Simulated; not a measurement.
# X-ray emission from the valence band of ScGa₃

ScGa₃ (space group Pm3̄m, No. 221); a = 4.095 Å. An LDA calculation by the program (a plane-wave cutoff of 420 eV and 8 × 8 × 8 k-points); the density of states was taken on 12 × 12 × 12 k-points. Each emission line was made from the density of states around the emitting atom, broadened by 0.8 eV (Gaussian, full width), by the core hole's lifetime and by 0.08 eV more for each eV of depth, for the lifetime of the hole that is left in the band, without transition matrix elements; energies count from the Fermi level, not from the core level.

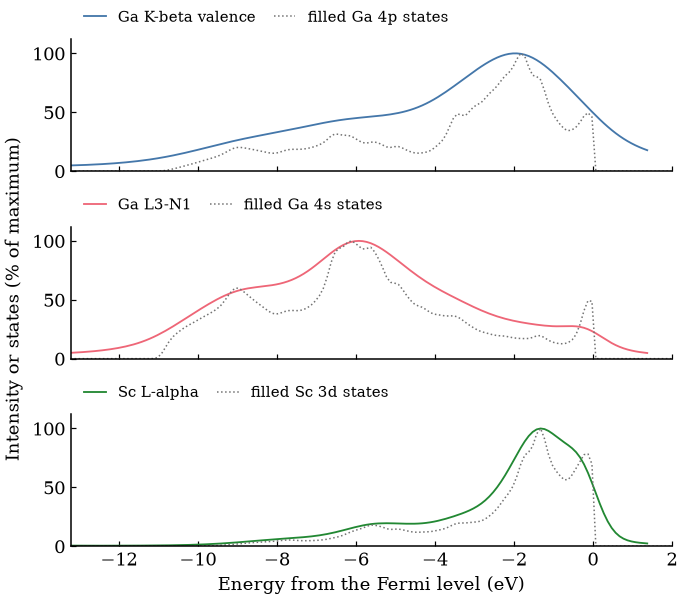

Maxima of at least 15 % of a line's height: Ga K-beta valence at −1.9 eV; Ga L3-N1 at −6.0 eV; Sc L-alpha at −1.3 eV. Each line shows only some of the states around its own atom: Ga K-beta valence the p states of Ga; Ga L3-N1 the s states of Ga; Sc L-alpha the d states of Sc.

Measured cost: 3.1 s on 4 threads of Intel Xeon 6975P-C (Granite Rapids), shared host (SCF, states at listed k-points, bands and DOS, LDA, ScGa3, 4 atoms, k-mesh 8×8×8, cutoff 420 eV, dense mesh 12×12×12).
